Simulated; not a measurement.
# The substitutional impurity Li_B in BP (F-43m) at charge 0

Aim: the structure, spin and electronic states of Li_B in BP (F-43m) with charge 0. The model is a cell of 54 host atoms with 1 B taken out and 1 Li put in.

Program: an electronic-structure code. Level of theory: plane-wave PAW DFT, r2SCAN; relaxation and single points of a defect supercell. Results are calculated unless marked as measured.

## 1. Starting point

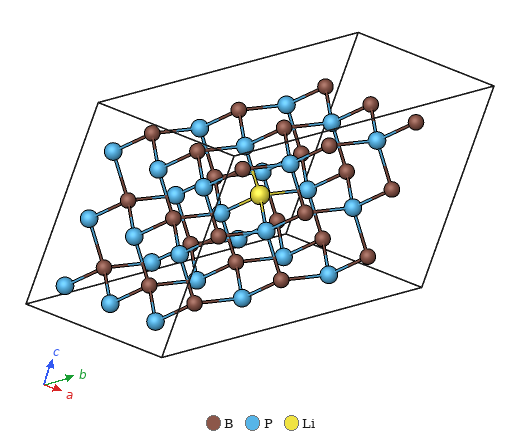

Start, viewed slightly off an axis; boron brown, phosphorus blue, lithium yellow.

The cell holds 54 atoms: 26 B, 27 P and 1 Li. Its edges and angles: a = 9.623 Å, b = 9.623 Å, c = 9.623 Å, α = 60.0°, β = 60.0°, γ = 60.0°. It derives from BP (space group F-43m). Nearest the centre at fractional (0.667, 0.333, 0.667): Li47 at 0.00 Å, P22 at 1.96 Å, P40 at 1.96 Å, P24 at 1.96 Å, P28 at 1.96 Å, B41 at 3.21 Å, B35 at 3.21 Å, B29 at 3.21 Å.

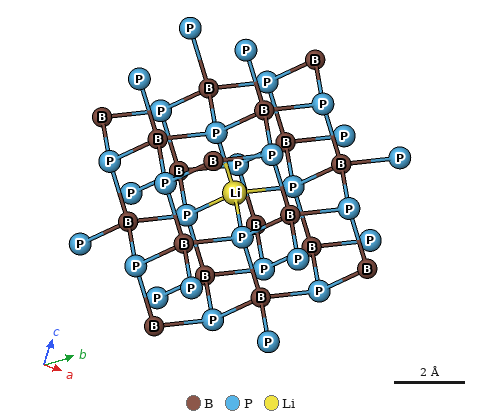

The atoms within 5 Å of the centre.

Known beforehand: the electronic dielectric constant, 9.31, and the static one, 9.42, computed on the host (DFPT, PBEsol, on the r2SCAN cell), and a cell off the functional's own equilibrium shifts the ionic part.

The cell's shortest repeat is 9.6 Å.

The total moment is held at 2 μB.

## 2. Relaxing the atoms, r2SCAN

Random displacements of about 0.05 Å break the site symmetry at the start, so that the relaxation can reach a distorted minimum if there is one. Forces are taken on a 2×2×2 shifted mesh. The moment is locked at 2 μB to get this spin state; other moments, where tried, are runs of their own.

q0_M2.relax/input.yaml

```yaml
crystal:
  lattice:
    - [0.0, 6.80455623, 6.80455623]
    - [6.80455623, 0.0, 6.80455623]
    - [6.80455623, 6.80455623, 0.0]
  atoms:
    - { symbol: B, position: [0.0, 0.0, 0.0] }
    - { symbol: P, position: [0.25, 0.25, 0.25] }
    - { symbol: B, position: [0.0, 0.0, 0.33333333] }
    - { symbol: P, position: [0.25, 0.25, 0.58333333] }
    - { symbol: B, position: [0.0, 0.0, 0.66666667] }
    - { symbol: P, position: [0.25, 0.25, 0.91666667] }
    - { symbol: B, position: [0.0, 0.33333333, 0.0] }
    - { symbol: P, position: [0.25, 0.58333333, 0.25] }
    - { symbol: B, position: [0.0, 0.33333333, 0.33333333] }
    - { symbol: P, position: [0.25, 0.58333333, 0.58333333] }
    - { symbol: B, position: [0.0, 0.33333333, 0.66666667] }
    - { symbol: P, position: [0.25, 0.58333333, 0.91666667] }
    - { symbol: B, position: [0.0, 0.66666667, 0.0] }
    - { symbol: P, position: [0.25, 0.91666667, 0.25] }
    - { symbol: B, position: [0.0, 0.66666667, 0.33333333] }
    - { symbol: P, position: [0.25, 0.91666667, 0.58333333] }
    - { symbol: B, position: [0.0, 0.66666667, 0.66666667] }
    - { symbol: P, position: [0.25, 0.91666667, 0.91666667] }
    - { symbol: B, position: [0.33333333, 0.0, 0.0] }
    - { symbol: P, position: [0.58333333, 0.25, 0.25] }
    - { symbol: B, position: [0.33333333, 0.0, 0.33333333] }
    - { symbol: P, position: [0.58333333, 0.25, 0.58333333] }
    - { symbol: B, position: [0.33333333, 0.0, 0.66666667] }
    - { symbol: P, position: [0.58333333, 0.25, 0.91666667] }
    - { symbol: B, position: [0.33333333, 0.33333333, 0.0] }
    - { symbol: P, position: [0.58333333, 0.58333333, 0.25] }
    - { symbol: B, position: [0.33333333, 0.33333333, 0.33333333] }
    - { symbol: P, position: [0.58333333, 0.58333333, 0.58333333] }
    - { symbol: B, position: [0.33333333, 0.33333333, 0.66666667] }
    - { symbol: P, position: [0.58333333, 0.58333333, 0.91666667] }
    - { symbol: B, position: [0.33333333, 0.66666667, 0.0] }
    - { symbol: P, position: [0.58333333, 0.91666667, 0.25] }
    - { symbol: B, position: [0.33333333, 0.66666667, 0.33333333] }
    - { symbol: P, position: [0.58333333, 0.91666667, 0.58333333] }
    - { symbol: B, position: [0.33333333, 0.66666667, 0.66666667] }
    - { symbol: P, position: [0.58333333, 0.91666667, 0.91666667] }
    - { symbol: B, position: [0.66666667, 0.0, 0.0] }
    - { symbol: P, position: [0.91666667, 0.25, 0.25] }
    - { symbol: B, position: [0.66666667, 0.0, 0.33333333] }
    - { symbol: P, position: [0.91666667, 0.25, 0.58333333] }
    - { symbol: B, position: [0.66666667, 0.0, 0.66666667] }
    - { symbol: P, position: [0.91666667, 0.25, 0.91666667] }
    - { symbol: B, position: [0.66666667, 0.33333333, 0.0] }
    - { symbol: P, position: [0.91666667, 0.58333333, 0.25] }
    - { symbol: B, position: [0.66666667, 0.33333333, 0.33333333] }
    - { symbol: P, position: [0.91666667, 0.58333333, 0.58333333] }
    - { symbol: Li, position: [0.66666667, 0.33333333, 0.66666667] }
    - { symbol: P, position: [0.91666667, 0.58333333, 0.91666667] }
    - { symbol: B, position: [0.66666667, 0.66666667, 0.0] }
    - { symbol: P, position: [0.91666667, 0.91666667, 0.25] }
    - { symbol: B, position: [0.66666667, 0.66666667, 0.33333333] }
    - { symbol: P, position: [0.91666667, 0.91666667, 0.58333333] }
    - { symbol: B, position: [0.66666667, 0.66666667, 0.66666667] }
    - { symbol: P, position: [0.91666667, 0.91666667, 0.91666667] }
  host:
    repeats: [3, 3, 3]
    atoms:
      - { symbol: B, position: [0.0, 0.0, 0.0] }
      - { symbol: P, position: [0.75, 0.75, 0.75] }
basis:
  ecutwfc: 500
  xc_grid: 2
hamiltonian:
  xc: r2scan
  pseudopotentials: { kind: paw, paw: { folder: soft_1 } }
kpoints:
  mp_grid: { grid: [2, 2, 2], shift: [0.5, 0.5, 0.5] }
magnetization:
  spin_polarized: true
  initial_magnetization: 2
  spin_locking: { lock_magnetization: hard }
scf:
  occupations: { method: fixed }
  max_iter: 60
output:
  forces: true
  charged_corrections:
    epsilon: 9.31
    static_epsilon: 9.42
    defect_position: [0.666667, 0.333333, 0.666667]
relax:
  f_tol: 0.02
  max_steps: 80
  random_displacement: { amplitude: 0.05, seed: 629 }
checkpoint:
  write: "../q0_M2.relax.run"
  compress: false
  write_wavefunctions: true
  write_every: 100000
```

Command:

```
$ dft run input.yaml --threads 4 --pin off --max-ram 7536MiB --backend cpu --events-out ev --progress --plain --runs-dir out
```

Numbers of over 12 decimals in the logs are rounded to 6 here.

What it wrote:

```text
[... repeated set-up lines and file paths are left out, and long positions are rounded to six places ...]
Warning: This run holds its total moment fixed (magnetization.spin_locking.lock_magnetization: hard) and mixes its density by anderson or broyden (scf.mixing.algorithm, typed or taken by auto). [...]
Engine: dft, aarch64-unknown-linux-gnu
Pseudopotentials: kind: paw
Pseudopotential: B, paw, valence charge 3, recommended cutoff 500 eV (meta_gga), soft_1/B.paw
Pseudopotential: P, paw, valence charge 5, recommended cutoff 500 eV (meta_gga), soft_1/P.paw
Pseudopotential: Li, paw, valence charge 3, recommended cutoff 500 eV (meta_gga), soft_1/Li.paw
Functional definition: r2SCAN
  parameter k0 = 0.174
  parameter k1 = 0.065
  parameter a1 = 4.9479
  exchange = r2scan_x(k0 = k0, k1 = k1, a1 = a1)
  correlation = r2scan_c
Crystal: 54 atoms, lattice volume = 630.129 Å³
Basis set: ecut = 500 eV, 16049 PW (Γ), exchange–correlation on 144×144×144 points (8 copies of the dense FFT grid, shifted against one another)
Bands: 163, of which v1, the nominal top of the filled ones, is band 108 counted from 1 (107 counted from 0)
Symmetry: 1 space group operations
k-points: 4 of 8 (time reversal used)
Non-local potential: B, projectors of the file, l = 0: 2, l = 1: 2, l = 2: 1
Non-local potential: P, projectors of the file, l = 0: 2, l = 1: 2, l = 2: 1
Non-local potential: Li, projectors of the file, l = 0: 3, l = 1: 2, l = 2: 1
PAW form: soft (Blöchl's): semilocal exchange-correlation on the pseudo side does not see the compensation charge
PAW frozen core: B, regenerated for the run's functional (the file was generated under x = pbe(κ = 0.804, μ = 0.219515), c = pbe(β = 0.066725))
PAW frozen core: P, regenerated for the run's functional (the file was generated under x = pbe(κ = 0.804, μ = 0.219515), c = pbe(β = 0.066725))
PAW one-centre angular grid: B, 302 points (default); XC on 223 of its mesh's 2233 points in the sphere
PAW one-centre angular grid: P, 302 points (default); XC on 160 Gauss nodes
PAW one-centre angular grid: Li, 302 points (default); XC on 295 of its mesh's 2161 points in the sphere
Initial density: superposition of atomic densities (chi_scale 0.1, normalization cell, long waves kept (reshape's long-wave potential 0.08 eV rms))
Starting moments: Σ|m| = 2 μB on 54 of 54 sites
Initial wavefunctions: pseudopotential atomic-orbital guess
Functional: x = r2scan, c = r2scan; τ floored in thin density (d = 2e-4 eV/Å³)
SCF iter   1: F=—  HF=-24803.025100 eV  |F-HF|=—  |Δ(HF+E_count)|=         —  Δρ=4.24e-2 (↑4.24e-2 ↓4.06e-2)  dr2=5.35e1  dr2_τ=1.33e0  dr2_m=1.34e-2  M=2.000 μB ∫|m|=2.000 μB  β_m=1.20  ethr=3.10e-3  ⟨swp⟩=5.8  Hψ=4928  notcnv=0  defer=400
preconditioner: auto → Resta (q_TF=auto, 2.282 Å⁻¹)  ε∞=4.5  [insulator: Δε(μ)=0.147 eV  Ē_g=11.601 eV  n_scr=136 (ndim 8)  ℏωp=21.6 eV  f_vac=0.000  ε∞_Penn≈4.5]
spin=Collinear: Resta preconditioning applied to the charge; magnetization (m = ρ↑ − ρ↓) channel mixes plain (no charge-response kernel on spin).
SCF iter   2: F=—  HF=-24796.203117 eV  |F-HF|=—  |Δ(HF+E_count)|=    6.82e0  Δρ=2.90e-2 (↑2.90e-2 ↓2.87e-2)  dr2=2.33e1  dr2_τ=4.45e-2  dr2_m=6.63e-3  M=2.000 μB ∫|m|=2.085 μB  β_m=1.20  ethr=3.10e-3  ⟨swp⟩=2.6  Hψ=2032  notcnv=0  defer=416  κ⁻¹=1.0e0(r=1)
SCF iter   3: F=—  HF=-24792.905230 eV  |F-HF|=—  |Δ(HF+E_count)|=    3.30e0  Δρ=1.09e-2 (↑1.04e-2 ↓1.09e-2)  dr2=2.75e0  dr2_τ=1.02e-2  dr2_m=3.11e-3  M=2.000 μB ∫|m|=2.136 μB  β_m=1.20  ethr=3.10e-3  ⟨swp⟩=3.2  Hψ=1858  notcnv=0  defer=416  κ⁻¹=5.0e-2(r=2)
SCF iter   4: F=—  HF=-24792.786717 eV  |F-HF|=—  |Δ(HF+E_count)|=   1.19e-1  Δρ=5.91e-3 (↑5.91e-3 ↓5.74e-3)  dr2=9.24e-1  dr2_τ=2.84e-3  dr2_m=7.12e-4  M=2.000 μB ∫|m|=2.088 μB  β_m=1.20  ethr=1.27e-3  ⟨swp⟩=2.0  Hψ=1393  notcnv=0  defer=421  κ⁻¹=1.2e-2(r=3)
SCF iter   5: F=—  HF=-24792.754485 eV  |F-HF|=—  |Δ(HF+E_count)|=   3.22e-2  Δρ=1.50e-3 (↑1.35e-3 ↓1.50e-3)  dr2=7.49e-2  dr2_τ=4.20e-4  dr2_m=3.86e-4  M=2.000 μB ∫|m|=2.064 μB  β_m=1.20  ethr=4.28e-4  ⟨swp⟩=3.9  Hψ=1887  notcnv=0  defer=423  κ⁻¹=5.5e-4(r=4)
SCF iter   6: F=—  HF=-24792.758724 eV  |F-HF|=—  |Δ(HF+E_count)|=   4.24e-3  Δρ=9.35e-4 (↑9.35e-4 ↓9.30e-4)  dr2=1.84e-2  dr2_τ=1.03e-4  dr2_m=3.02e-4  M=2.000 μB ∫|m|=2.076 μB  β_m=1.20  ethr=3.47e-5  ⟨swp⟩=3.0  Hψ=1342  notcnv=0  defer=424  κ⁻¹=2.7e-4(r=5)
SCF iter   7: F=—  HF=-24792.762449 eV  |F-HF|=—  |Δ(HF+E_count)|=   3.73e-3  Δρ=4.14e-4 (↑4.01e-4 ↓4.14e-4)  dr2=1.96e-3  dr2_τ=5.46e-5  dr2_m=4.43e-5  M=2.000 μB ∫|m|=2.075 μB  β_m=1.20  ethr=8.53e-6  ⟨swp⟩=2.6  Hψ=1876  notcnv=0  defer=424  κ⁻¹=5.7e-5(r=6)
SCF iter   8: F=—  HF=-24792.763285 eV  |F-HF|=—  |Δ(HF+E_count)|=   8.35e-4  Δρ=2.63e-4 (↑2.61e-4 ↓2.63e-4)  dr2=8.36e-4  dr2_τ=2.44e-5  dr2_m=3.28e-6  M=2.000 μB ∫|m|=2.074 μB  β_m=1.20  ethr=9.08e-7  ⟨swp⟩=2.8  Hψ=2034  notcnv=0  defer=424  κ⁻¹=1.1e-5(r=7)
SCF iter   9: F=—  HF=-24792.763774 eV  |F-HF|=—  |Δ(HF+E_count)|=   4.89e-4  Δρ=5.21e-5 (↑4.59e-5 ↓5.21e-5)  dr2=3.11e-5  dr2_τ=5.80e-7  dr2_m=5.67e-6  M=2.000 μB ∫|m|=2.073 μB  β_m=1.20  ethr=3.87e-7  ⟨swp⟩=2.4  Hψ=1768  notcnv=0  defer=424  κ⁻¹=1.6e-6(r=8)
SCF iter  10: F=—  HF=-24792.763806 eV  |F-HF|=—  |Δ(HF+E_count)|=   3.22e-5  Δρ=1.65e-5 (↑1.60e-5 ↓1.65e-5)  dr2=5.98e-6  dr2_τ=1.47e-7  dr2_m=1.32e-7  M=2.000 μB ∫|m|=2.073 μB  β_m=1.20  ethr=4.63e-9  ⟨swp⟩=5.1  Hψ=4139  notcnv=0  κ⁻¹=2.9e-7(r=8)
SCF iter  11: F=-24792.763803 eV  HF=-24792.763804 eV  |F-HF|=1.21e-6  |Δ(HF+E_count)|=   1.78e-6  Δρ=7.63e-6 (↑7.34e-6 ↓7.63e-6)  dr2=1.15e-6  dr2_τ=5.95e-8  dr2_m=2.26e-8  M=2.000 μB ∫|m|=2.074 μB  ethr=2.77e-9  ⟨swp⟩=4.0  Hψ=3372  notcnv=0
SCF 1 converged in 11 iterations: F = -24792.763803 eV  dr2 = 1.15e-6
  greatest PAW one-centre occupation: 1.000 electrons in one spin orbital (limit 2), on the Li atom at site 46 (counted from 0), in its partial waves of l = 0
relax step   1: F+E_penalty+E_count = -24792.76380303 eV  Δ(F+E_penalty+E_count) = +0.000e0 eV  max|allowed force component| = 2.832e0 eV/Å  Δτ_max = 0.0000 Å  (11 SCF iters, dr2 threshold 1.00e-5 eV, accepted)
[... the SCF cycles and remarks between the steps are left out from here to the last step ...]
relax step   2: F+E_penalty+E_count = -24794.64510372 eV  Δ(F+E_penalty+E_count) = -1.881e0 eV  max|allowed force component| = 1.579e0 eV/Å  Δτ_max = 0.1173 Å  (8 SCF iters, dr2 threshold 1.00e-4 eV, accepted)
relax step   3: F+E_penalty+E_count = -24795.18789407 eV  Δ(F+E_penalty+E_count) = -5.428e-1 eV  max|allowed force component| = 1.591e-1 eV/Å  Δτ_max = 0.1085 Å  (7 SCF iters, dr2 threshold 1.00e-4 eV, accepted)
relax step   4: F+E_penalty+E_count = -24795.19425941 eV  Δ(F+E_penalty+E_count) = -6.365e-3 eV  max|allowed force component| = 1.109e-1 eV/Å  Δτ_max = 0.0400 Å  (8 SCF iters, dr2 threshold 1.58e-6 eV, accepted)
relax step   5: F+E_penalty+E_count = -24795.19817105 eV  Δ(F+E_penalty+E_count) = -3.912e-3 eV  max|allowed force component| = 1.911e-2 eV/Å  Δτ_max = 0.0177 Å  (8 SCF iters, dr2 threshold 7.68e-7 eV, accepted)
iter 1 solved again at ethr=1.16e-11 eV; its pass at ethr=3.10e-3 eV (dr2=2.50e-8 eV) is discarded
SCF iter   1: F=—  HF=-24795.198171 eV  |F-HF|=—  |Δ(HF+E_count)|=         —  Δρ=1.31e-6 (↑1.31e-6 ↓1.25e-6)  dr2=2.51e-8  dr2_τ=2.74e-10  dr2_m=1.33e-9  M=2.000 μB ∫|m|=2.076 μB  β_m=1.20  ethr=1.16e-11  ⟨swp⟩=1.0  Hψ=3072  notcnv=0  defer=424
SCF iter   2: F=-24795.198171 eV  HF=-24795.198171 eV  |F-HF|=9.19e-9  |Δ(HF+E_count)|=   1.33e-8  Δρ=9.17e-7 (↑9.17e-7 ↓9.17e-7)  dr2=1.46e-8  dr2_τ=9.36e-11  dr2_m=1.18e-10  M=2.000 μB ∫|m|=2.076 μB  ethr=1.16e-11  ⟨swp⟩=2.0  Hψ=3479  notcnv=0
SCF 6 converged in 2 iterations: F = -24795.198171 eV  dr2 = 1.46e-8
relax step   6: F+E_penalty+E_count = -24795.19817106 eV  Δ(F+E_penalty+E_count) = -4.453e-9 eV  max|allowed force component| = 1.912e-2 eV/Å  Δτ_max = 0.0000 Å  (2 SCF iters, accepted)
NSCF: frozen V_eff on 4 k-points
the band table was solved once a step of the walk had ended and its energy, with any forces and stress, was formed, with the checks that follow a solve (7890 applications of the Hamiltonian). They found nothing against the state; [...]
iter 1 solved again at ethr=6.73e-12 eV; its pass at ethr=3.10e-3 eV (dr2=1.45e-8 eV) is discarded
SCF iter   1: F=—  HF=-24795.198171 eV  |F-HF|=—  |Δ(HF+E_count)|=         —  Δρ=9.18e-7 (↑9.17e-7 ↓9.18e-7)  dr2=1.46e-8  dr2_τ=9.37e-11  dr2_m=1.20e-10  M=2.000 μB ∫|m|=2.076 μB  β_m=1.20  ethr=6.73e-12  ⟨swp⟩=1.0  Hψ=3640  notcnv=0
SCF iter   2: F=-24795.198171 eV  HF=-24795.198171 eV  |F-HF|=5.57e-9  |Δ(HF+E_count)|=   5.03e-9  Δρ=6.93e-7 (↑6.92e-7 ↓6.93e-7)  dr2=8.50e-9  dr2_τ=5.25e-11  dr2_m=1.10e-11  M=2.000 μB ∫|m|=2.076 μB  ethr=6.73e-12  ⟨swp⟩=3.0  Hψ=2262  notcnv=0
SCF 7 converged in 2 iterations: F = -24795.198171 eV  dr2 = 8.50e-9
NSCF: frozen V_eff on 4 k-points
the band table was solved once a step of the walk had ended and its energy, with any forces and stress, was formed, with the checks that follow a solve (4912 applications of the Hamiltonian). They found nothing against the state; [...]
SCF converged after 2 iterations
Stability not checked: this state was not tested for a lower state beside it, because the mixer in use, unlike msr1, does not test its closes by its own steps (another_mixer; see scf.mixing.algorithm and scf.lower_state_search)
Magnetization: 2.0000 μB (109.0000 up, 107.0000 down)
Absolute magnetization: 2.0770 μB (∫|ρ↑−ρ↓|, with the PAW one-centre terms)
Spin contamination: 0.0085 ħ² per cell (⟨S²⟩ above its minimum at these occupations)
Per-site moments (μB) at R_I (Å): [(0.000464749, 0.809647), (0.027458, 0.803831), (0.000303568, 0.809438), [... 51 left out ...]
Free energy (F): -24795.198171 eV
Harris-Foulkes:  -24795.198171 eV  (|F-HF|=5.57e-9)
Internal energy: -24795.198171 eV  (E = F + TS)
E sigma→0 (E₀):  -24795.198171 eV
Fermi energy:    9.361505 (↑ 9.361505, ↓ 9.263355) eV
--- Per-component energies (eV) ---
  E_band       = 425.199471
  E_kinetic    = 3237.716062
  E_local      = -1756.653632  (includes V_loc(G=0)·N_el)
  E_nonlocal   = 1026.565065
  E_hartree    = 499.374011
  E_xc         = -2720.449045
  E_vxc        = -2917.928147  (∫ρ·V_xc dr)
  E_paw        = -17378.518615  (= ΣΔE_a)
  E_vpaw       = -295.701030  (= ΣTr[D̂ρ^β])
  E_aug_tail   = 0.000146  (compensation charges beyond the density's cutoff)
  E_vtau       = 132.452307  (kinetic-family band-sum trace: ∫τ·v_τ [+ j·A + Jᵃ·Aᵃ] dr)
  E_ewald      = -7700.299924
  E_core_change = -2.932238  (= ΣΔE_core)
  E_smearing   = -0.000000  (= −TS)
  E_closure    = -0.000000  (closes the sum)
  Σ components = -24795.198171   (vs F -24795.198171, Δ=0.00e0)
--- Forces (eV/Å), atoms counted from 1 ---
  atom   1  B      0.00294595     0.00307900     0.00571314
  atom   2  P      0.00164633    -0.00985551     0.00245316
  [... 19 atoms left out ...]
  atom  22  P      0.00869997     0.00922678     0.01286857
  [... 1 atom left out ...]
  atom  24  P      0.00452054     0.00704170     0.01613383
  atom  25  B     -0.00368338     0.00505164     0.00410067
  [... 2 atoms left out ...]
  atom  28  P      0.00715868     0.01563623     0.00971046
  atom  29  B      0.00928663    -0.00671145    -0.00163718
  [... 5 atoms left out ...]
  atom  35  B     -0.01135744     0.00742509    -0.00463657
  [... 4 atoms left out ...]
  atom  40  P      0.01906654     0.00044641     0.00561262
  atom  41  B     -0.00540098     0.00162729    -0.00494790
  [... 3 atoms left out ...]
  atom  45  B     -0.00041950     0.00028317     0.00668003
  [... 1 atom left out ...]
  atom  47  Li    -0.00475696    -0.00455724    -0.00504993
  [... 7 atoms left out ...]
  max |Σ_I F_I| component: 3.12e-3 eV/Å
--- Band table (eV; the first three rows and the last of 8) ---
  k-point 0 ↑: bands = ["-36.5645", "-7.0292", "-6.0146", "-5.3917", [... 155 left out ...] "15.6573", "15.6904", "15.6907", "15.8241"]
  k-point 1 ↑: bands = ["-36.5645", "-6.6954", "-6.3474", "-5.9930", [... 155 left out ...] "15.5359", "15.6859", "15.7437", "15.7582"]
  [... further k-points left out ...]
--- Relaxed structure (6 steps of the walk, 6 accepted, 0 SCFs on fresh bases) ---
  F+E_penalty+E_count = -24795.19817106 eV   max|allowed force component| = 1.912e-2 eV/Å
  atoms:
    - { symbol: B, position: [-0.000452, 0.000334, 0.000621] }
    - { symbol: P, position: [0.249359, 0.250601, 0.250343] }
    [... 19 atoms left out ...]
    - { symbol: P, position: [0.573218, 0.240521, 0.574264] }
    [... 1 atom left out ...]
    - { symbol: P, position: [0.575782, 0.243122, 0.939363] }
    - { symbol: B, position: [0.331194, 0.333720, 0.002323] }
    [... 2 atoms left out ...]
    - { symbol: P, position: [0.575809, 0.605569, 0.576857] }
    - { symbol: B, position: [0.330270, 0.333729, 0.667506] }
    [... 5 atoms left out ...]
    - { symbol: B, position: [0.331190, 0.668727, 0.667404] }
    [... 4 atoms left out ...]
    - { symbol: P, position: [0.938512, 0.243041, 0.576777] }
    - { symbol: B, position: [0.666451, -0.002451, 0.667515] }
    [... 3 atoms left out ...]
    - { symbol: B, position: [0.666430, 0.333759, 0.331260] }
    [... 1 atom left out ...]
    - { symbol: Li, position: [0.664247, 0.331271, 0.665064] }
    [... 7 atoms left out ...]
```

Run time: 6.6 min. Hardware: 4 threads of Arm Neoverse V1, shared host; peak memory 3.6 GiB; 26 min of CPU time.

(Continued in part 2 of 2.)

[Logs are printed without paths, hosts, clocks, repeated set-up lines and the standing remarks that a program may print on its own settings, such as how far it seeks lower states.]

[Hosts, paths, dates, database ids (printed as entryN), source tags and the programs' standing remarks are cut or masked in the printed files.]

[A defect's name tells the site on which it was built; relaxed atoms can leave that site.]

[For some hosts the program warned that the k-mesh of the response run may be too coarse for force constants and the static dielectric constant; such warnings are not shown here.]
